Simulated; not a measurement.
## TaN (Fm-3m): relaxing the cell for a phonon run

Aim: bring TaN (Fm-3m) to small forces and stress, as phonons need.

Main program and level: unnamed code; DFT PBEsol, scalar-relativistic, plane waves, PAW; PAW set soft_1.

### Step 1. The structure

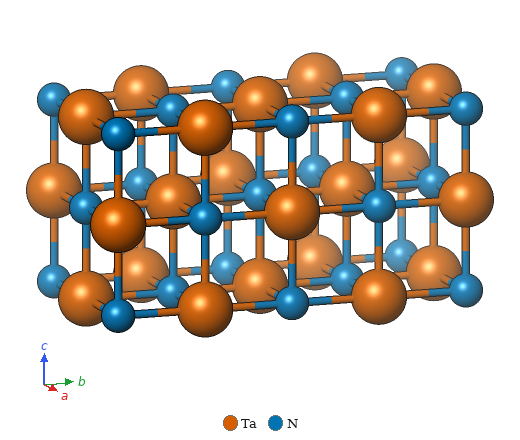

Start, viewed slightly off an axis; tantalum orange, nitrogen blue. 1×2×1 cells are drawn. This picture shows the conventional cell, with its axes. Some periodic images of atoms are drawn too.

### Step 2. Probe on a coarse mesh

First a cheap look: the gap decides the mesh and the occupations, the pressure tells how far the cell has to move.

Input file input.yaml:

```yaml
crystal:
  lattice:
    - [0.0, 2.179, 2.179]
    - [2.179, 0.0, 2.179]
    - [2.179, 2.179, 0.0]
  atoms:
    - { symbol: Ta, position: [0.5, 0.5, 0.5] }
    - { symbol: "N", position: [0.0, 0.0, 0.0] }
kpoints:
  mp_grid: { grid: [8, 8, 8] }
hamiltonian:
  xc: pbesol
  pseudopotentials: { kind: paw, paw: { folder: soft_1 }, xc_functional: pbe }
scf:
  occupations: { method: gaussian, width: 0.1 }
output:
  forces: true
  stress: true
  eigenvalues: true
```

The run is started by

```console
$ dft run input.yaml --threads 4 --pin off --max-ram 10240MiB --backend cpu --events-out ev --progress --plain --runs-dir out
```

Numbers of over 12 decimals in the logs are rounded to 6 here.

The log of the run:

```text
Engine: dft, aarch64-unknown-linux-gnu
Pseudopotentials: kind: paw
Pseudopotential: Ta, paw, valence charge 13, recommended cutoff 420 eV (normal), soft_1/Ta.paw
Pseudopotential: N, paw, valence charge 5, recommended cutoff 420 eV (normal), soft_1/N.paw
Functional definition: PBEsol
  exchange = pbesol_x
  correlation = pbesol_c
Crystal: 2 atoms, lattice volume = 20.692 Å³
[...]
k-point 0: bands = [... 5 lower, 18.1708, 18.1708, 18.1708, 19.8676, 19.8676, 19.8676, 22.1145, 22.1145, ... 4 higher]
  k-point 1: bands = [... 5 lower, 16.5903, 17.0808, 17.0808, 20.4136, 20.4136, 20.4589, 23.5169, 23.5169, ... 4 higher]
  k-point 2: bands = [... 5 lower, 14.2486, 15.6059, 15.6059, 21.2595, 21.6512, 21.6512, 26.1236, 26.1236, ... 4 higher]
  k-point 28: bands = [... 5 lower, 14.4258, 15.1781, 15.1781, 21.8654, 21.8654, 25.8237, 26.3945, 26.7798, ... 4 higher]
[key lines of the parts left out:]
SCF converged after 6 iterations
Free energy (F): -10187.954621 eV
Fermi energy:    22.109902 eV
P = ⅓ Tr σ = 4.3856 GPa (43.856 kbar)
```

Run time: 0.49 s. Hardware: 4 threads of Arm Neoverse V1, shared host; peak memory 0.27 GiB; 1.2 s of CPU time.

This step gave:

- pressure: 4.386 GPa
- volume per atom: 10.35 Å³
- gap on the k-mesh: 0 eV

The coarse mesh shows no gap and a pressure of 4.4 GPa.

### Step 3. Relaxation

Harmonic phonons are second derivatives at a point where the forces vanish, and they are wanted at zero stress, so atoms and cell are relaxed first.

input.yaml, the sections that differ from step 2:

```yaml
kpoints:
  mp_grid: { grid: [16, 16, 16] }
output:
  forces: true
  stress: true
  eigenvalues: true
  write_density: true
  write_potential: true
  elf: true
  volumetric_format: npy
relax:
  adjacent_minimum: "off"
  f_tol: 0.005
  max_steps: 80
  cell: { stress_tol: 0.05 }
# crystal, hamiltonian, scf: as in step 2
```

The log of the run:

```text
[...]
Crystal: 2 atoms, lattice volume = 20.692 Å³
Basis set: ecut = 420 eV, 411 PW (Γ), exchange–correlation on 48×48×48 points (8 copies of the dense FFT grid, shifted against one another)
Bands: 13, of which v1, the nominal top of the filled ones, is band 9 counted from 1 (8 counted from 0)
Symmetry: 48 space group operations
[...]
k-points: 145 of 4096
[...]
SCF iter   1: F=—  HF=-10188.073487 eV  |F-HF|=—  |Δ(HF+E_count)|=         —  Δρ=4.94e-2  dr2=4.99e-1  ethr=3.10e-3  ⟨swp⟩=5.1  Hψ=19824  notcnv=0  defer=1
[...]
SCF iter   6: F=-10187.978716 eV  HF=-10187.978716 eV  |F-HF|=2.32e-9  |Δ(HF+E_count)|=   6.92e-8  Δρ=4.58e-6  dr2=3.08e-9  ethr=5.56e-10  ⟨swp⟩=11.6  Hψ=15092  notcnv=0
SCF 1 converged in 6 iterations: F = -10187.978716 eV  dr2 = 3.08e-9
[...]
relax step   1: F+E_penalty+E_count = -10187.97871593 eV  Δ(F+E_penalty+E_count) = +0.000e0 eV  max|allowed force component| = 1.341e-29 eV/Å  Δτ_max = 0.0000 Å  P = +4.236 GPa  Ω = 20.692 Å³  (6 SCF iters, dr2 threshold 1.00e-7 eV, accepted)
Crystal: 2 atoms, lattice volume = 21.021 Å³
Bands: 17, of which v1, the nominal top of the filled ones, is band 9 counted from 1 (8 counted from 0)
[...]
iter 1 solved again at ethr=8.97e-6 eV; its pass at ethr=3.10e-3 eV (dr2=1.61e-3 eV) is discarded
[...]
SCF iter   6: F=-10187.980776 eV  HF=-10187.980776 eV  |F-HF|=3.64e-12  |Δ(HF+E_count)|=  1.27e-11  Δρ=2.40e-7  dr2=8.62e-12  ethr=2.56e-12  ⟨swp⟩=4.1  Hψ=10120  notcnv=0
SCF 2 converged in 6 iterations: F = -10187.980776 eV  dr2 = 8.62e-12
relax step   2: F+E_penalty+E_count = -10187.98077636 eV  Δ(F+E_penalty+E_count) = -2.060e-3 eV  max|allowed force component| = 1.062e-29 eV/Å  Δτ_max = 0.0000 Å  P = -1.541 GPa  Ω = 21.021 Å³  energy of the carried Pulay correction = -6.216e-4 eV  (6 SCF iters, dr2 threshold 2.00e-7 eV, accepted)
Crystal: 2 atoms, lattice volume = 20.932 Å³
[...]
SCF iter   6: F=-10187.981379 eV  HF=-10187.981379 eV  |F-HF|=1.82e-12  |Δ(HF+E_count)|=  1.82e-12  Δρ=6.18e-8  dr2=5.59e-13  ethr=1.00e-12  ⟨swp⟩=4.0  Hψ=8988  notcnv=0
SCF 3 converged in 6 iterations: F = -10187.981379 eV  dr2 = 5.59e-13
relax step   3: F+E_penalty+E_count = -10187.98137931 eV  Δ(F+E_penalty+E_count) = -6.029e-4 eV  max|allowed force component| = 5.838e-29 eV/Å  Δτ_max = 0.0000 Å  P = -0.030 GPa  Ω = 20.932 Å³  energy of the carried Pulay correction = -4.549e-4 eV  (6 SCF iters, dr2 threshold 2.00e-7 eV, accepted)
[...]
SCF iter   8: F=-10187.981853 eV  HF=-10187.981853 eV  |F-HF|=5.46e-12  |Δ(HF+E_count)|=  1.82e-12  Δρ=5.96e-11  dr2=7.77e-19  ethr=1.00e-12  ⟨swp⟩=1.1  Hψ=5522  notcnv=0
SCF 4 converged in 8 iterations: F = -10187.981853 eV  dr2 = 7.77e-19
relax step   4: F+E_penalty+E_count = -10187.98185303 eV  Δ(F+E_penalty+E_count) = -4.737e-4 eV  max|allowed force component| = 5.469e-29 eV/Å  Δτ_max = 0.0000 Å  P = +0.008 GPa  Ω = 20.932 Å³  stress off target by 8.25e-3 GPa  SCF on the basis re-selected at this cell (its energy is not comparable with the rows above)  (8 SCF iters)
basis re-selected at this cell: Δ(F+E_penalty+E_count) = -4.737e-4 eV, ΔP = +0.038 GPa vs the last step (what re-selecting the basis moved, of the pressure what is left beyond the Pulay correction that the steps carried, after the strain that the cell walked since its last selection, with what the two solves' SCF thresholds leave and, on support functions, any second-order correction that the steps lacked; it is no m [...]
SCF converged after 8 iterations
Free energy (F): -10187.981853 eV
[...]
Internal energy: -10187.976229 eV  (E = F + TS)
E sigma→0 (E₀):  -10187.979041 eV
Entropy (-TS):   -0.005624 eV (-2.812 meV/atom)
Fermi energy:    21.773637 eV
[...]
--- Stress (GPa, compression-positive) ---
        0.008249      -0.000000      -0.000000
       -0.000000       0.008249      -0.000000
       -0.000000      -0.000000       0.008249
  P = ⅓ Tr σ = 0.0082 GPa (0.082 kbar)
--- Band table (eV; the first three rows and the last of 145) ---
  k-point 0: bands = [... 5 lower, 17.9266, 17.9266, 17.9266, 19.6248, 19.6248, 19.6248, 21.8338, 21.8338, ... 4 higher]
  k-point 1: bands = [... 5 lower, 17.4075, 17.5759, 17.5759, 19.7867, 19.7867, 19.8588, 22.2368, 22.2368, ... 4 higher]
  k-point 2: bands = [... 5 lower, 16.3580, 16.8532, 16.8532, 20.1626, 20.1626, 20.2033, 23.2145, 23.2145, ... 4 higher]
  k-point 144: bands = [... 5 lower, 14.2218, 14.9458, 14.9458, 21.5924, 21.5924, 25.4774, 26.0133, 26.4137, ... 4 higher]
--- Relaxed structure (3 steps of the walk, 3 accepted, 1 SCFs on fresh bases) ---
  F+E_penalty+E_count = -10187.98185303 eV   max|allowed force component| = 5.469e-29 eV/Å   (the final SCF, on the basis selected at the relaxed cell)
  cell:  # Å, volume = 20.9320 Å³
    - [0, 2.187394, 2.187394]
    - [2.187394, 0, 2.187394]
    - [2.187394, 2.187394, 0]
  atoms:
    - { symbol: Ta, position: [0.500000, 0.500000, 0.500000] }
    - { symbol: N, position: [0, 0, 0] }
```

The job ended after 4 s (4 threads; peak memory 0.39 GiB; 14 s of CPU time).

Relaxation path:

```csv
step,energy less that of the first step (eV),largest force component (eV/Å),pressure (GPa),volume (Å³)
1,0.0000,0.0000,4.24,20.69
2,-0.0021,0.0000,-1.54,21.02
3,-0.0027,0.0000,-0.03,20.93
4*,-0.0031,0.0000,0.01,20.93
```

Relaxation steps marked * repeat the geometry before them on a plane-wave basis chosen anew for their cell, so energy and pressure can jump there.

Forces are held to the 48 operations that the run works with; a distortion that breaks them can't arise in this run.

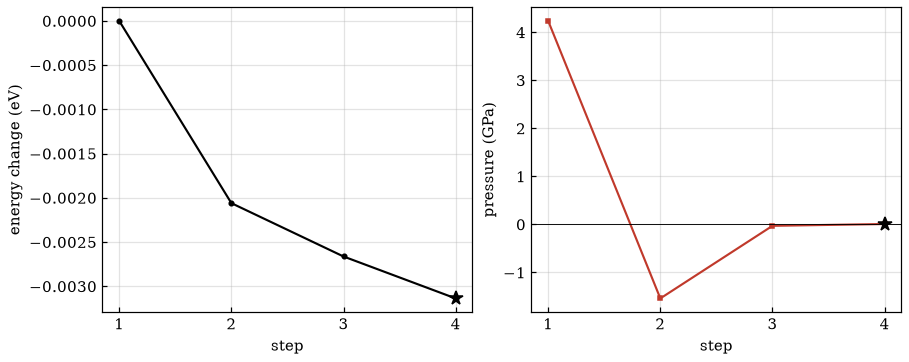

Energy and pressure along the relaxation. Stars mark steps on a basis chosen anew.

```csv
"conventional cell, symmetrised",before,after,change
a (Å),4.358,4.375,+0.4 %
b (Å),4.358,4.375,+0.4 %
c (Å),4.358,4.375,+0.4 %
volume (Å³/atom),10.35,10.47,+1.2 %
```

The relaxed structure:

```xyz
2
Lattice="0.0000 2.1874 2.1874 2.1874 0.0000 2.1874 2.1874 2.1874 0.0000" Properties=species:S:1:pos:R:3 pbc="T T T"
Ta    2.1874    2.1874    2.1874
N     0.0000    0.0000    0.0000
```

Numbers from this step:

| Item | Value |
| --- | --- |
| pressure | 0.008249 GPa |
| volume per atom | 10.47 Å³ |

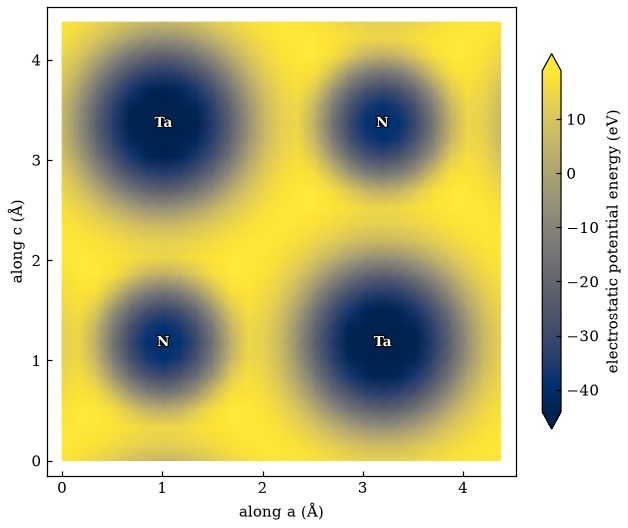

Electrostatic potential energy in the ac plane of the conventional cell at fractional y = 0.000, with atoms of Ta and N within 0.2 Å of it. With pseudopotentials it is smooth inside the atoms' cores, unlike the true potential. The map starts off the cell's origin, so that atoms lie inside it.

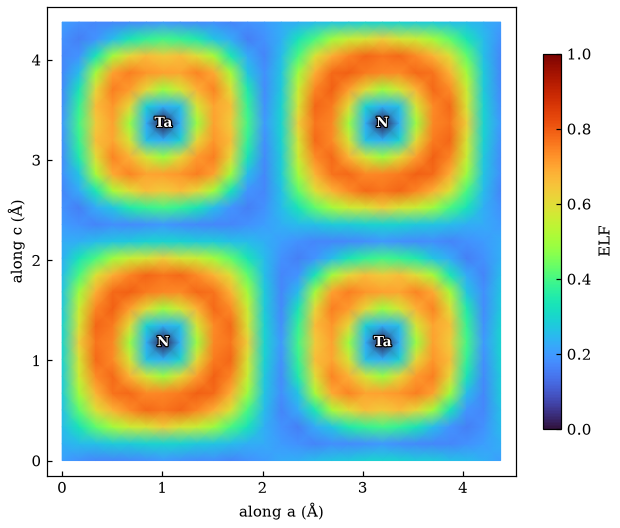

ELF in the ac plane of the conventional cell at fractional y = 0.000, with atoms of Ta and N within 0.2 Å of it. It is the smooth field of the valence electrons, not physical close to the nuclei. The map starts off the cell's origin, so that atoms lie inside it.

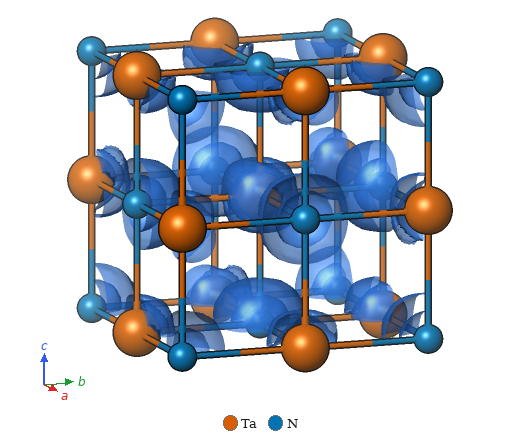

Surface of ELF = 0.71.

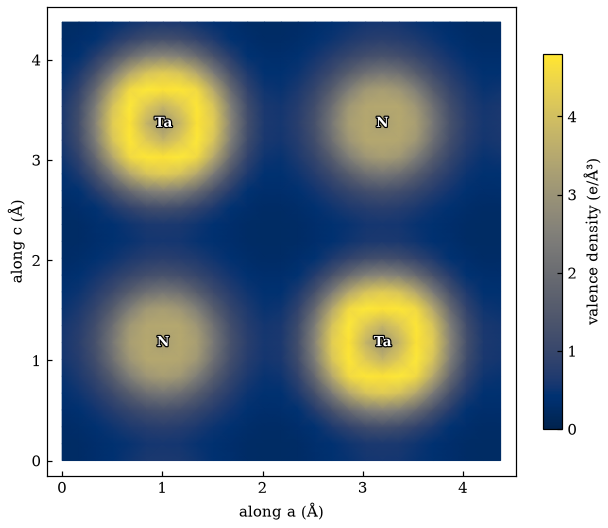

Valence density in the ac plane of the conventional cell at fractional y = 0.000, with atoms of Ta and N within 0.2 Å of it. It is the smooth field of the valence electrons, not physical close to the nuclei. The map starts off the cell's origin, so that atoms lie inside it.

In this step the volume went from 10.35 to 10.47 Å³/atom.

### Step 4. Tight relaxation

Phonons need a cell at rest on their own settings, so the relaxation is repeated with tight tolerances on forces and stress, using the mesh and the filling of the phonon run that follows.

input.yaml, the sections that differ from step 3:

```yaml
crystal:
  lattice:
    - [0.0, 2.1873937018, 2.1873937018]
    - [2.1873937018, 0.0, 2.1873937018]
    - [2.1873937018, 2.1873937018, 0.0]
  atoms:
    - { symbol: Ta, position: [0.5, 0.5, 0.5] }
    - { symbol: "N", position: [0.0, 0.0, 0.0] }
scf:
  occupations: { method: methfessel_paxton, width: 0.2 }
output:
  forces: true
  stress: true
  eigenvalues: true
relax:
  adjacent_minimum: "off"
  f_tol: 0.001
  max_steps: 60
  cell: { stress_tol: 0.01 }
# kpoints, hamiltonian: as in step 3
```

The log of the run:

```text
[...]
Crystal: 2 atoms, lattice volume = 20.932 Å³
Basis set: ecut = 420 eV, 411 PW (Γ), exchange–correlation on 48×48×48 points (8 copies of the dense FFT grid, shifted against one another)
Bands: 13, of which v1, the nominal top of the filled ones, is band 9 counted from 1 (8 counted from 0)
Symmetry: 48 space group operations
[...]
k-points: 145 of 4096
[...]
k-point 144: bands = [... 5 lower, 14.2220, 14.9459, 14.9459, 21.5923, 21.5923, 25.4771, 26.0131, 26.4135, ... 4 higher]
--- Relaxed structure (1 steps of the walk, 1 accepted, 1 SCFs on fresh bases) ---
[...]
cell:  # Å, volume = 20.9320 Å³
    - [0.0, 2.1873937018, 2.1873937018]
    - [2.1873937018, 0.0, 2.1873937018]
    - [2.1873937018, 2.1873937018, 0.0]
  atoms:
    - { symbol: Ta, position: [0.5, 0.5, 0.5] }
    - { symbol: N, position: [0.0, 0.0, 0.0] }
[key lines of the parts left out:]
SCF converged after 4 iterations
Free energy (F): -10187.980118 eV
Fermi energy:    21.773465 eV
P = ⅓ Tr σ = -0.0029 GPa (-0.029 kbar)
```

Elapsed: 2.2 s, on 4 threads; peak memory 0.35 GiB.

Little changed from the start: no atom moved by 0.005 Å and no cell edge by 0.1 %.

This step gave:

```
pressure : -0.002926 GPa
```

The forces vanish by symmetry and the pressure is -0.003 GPa, within the tolerances set. The cell now holds 10.47 Å³/atom.

### Step 5. Results

| Quantity | Value |
| --- | --- |
| space group after relaxation (within 0.01 Å) | Fm-3m |
| lattice constant a | 4.375 Å |
| lattice constant b | 4.375 Å |
| lattice constant c | 4.375 Å |
| volume per atom | 10.5 Å³ |

**Reading.** The forces vanish by symmetry and the pressure is -0.003 GPa, within the tolerances set. The cell now holds 10.47 Å³/atom. The relaxation keeps the symmetry of its start, so it says nothing on stability against lower symmetry. Spin-orbit coupling is left out, which can matter for the heavy elements here. The PAW files were made for PBE and serve the other functionals too.

[Logs are printed without paths, hosts, clocks, repeated set-up lines and the standing remarks that a program may print on its own settings, such as how far it seeks lower states.]

[Hosts, paths, dates, database ids (printed as entryN), source tags and the programs' standing remarks are cut or masked in the printed files.]
